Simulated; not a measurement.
# How the lattice of LiH takes up heat

LiH, cubic, space group Fm3̄m (No. 225), a = 3.909 Å. The phonons behind the curve were computed with LDA by density-functional perturbation theory on 4 × 4 × 4 wavevectors (a plane-wave cutoff of 420 eV and 12 × 12 × 12 k-points), at the computed lattice constants.

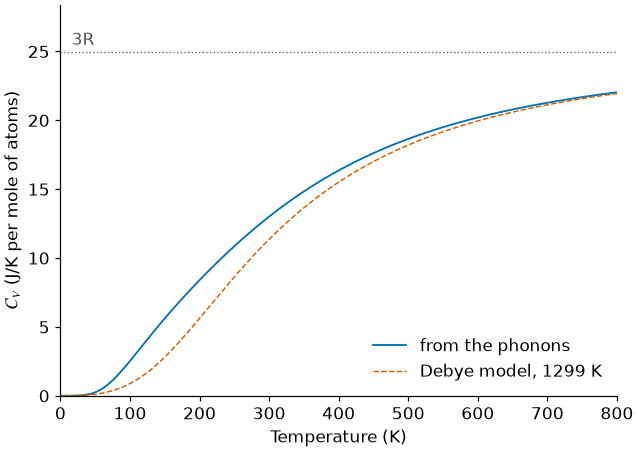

At 300 K the heat capacity is 13.0 J/K per mole of atoms, 52 % of the classical 3R = 24.9. Half of 3R is reached at 287 K. The highest phonon frequency is 1104 cm⁻¹, which corresponds to 1589 K: far below that temperature the stiffest modes are hardly excited. The dashed line is a Debye model with 1299 K, taken from the second moment of the spectrum. It departs most near 170 K, where it is 2.9 J/K lower than the sum over the computed modes. All of this is harmonic, at constant volume.

Run time: 19 s on 4 threads of Intel Xeon Platinum 8375C at 2.90GHz (Ice Lake), shared host (DFPT phonons, LDA, LiH, 2 atoms, k-mesh 12×12×12, cutoff 420 eV, q-mesh 4×4×4).
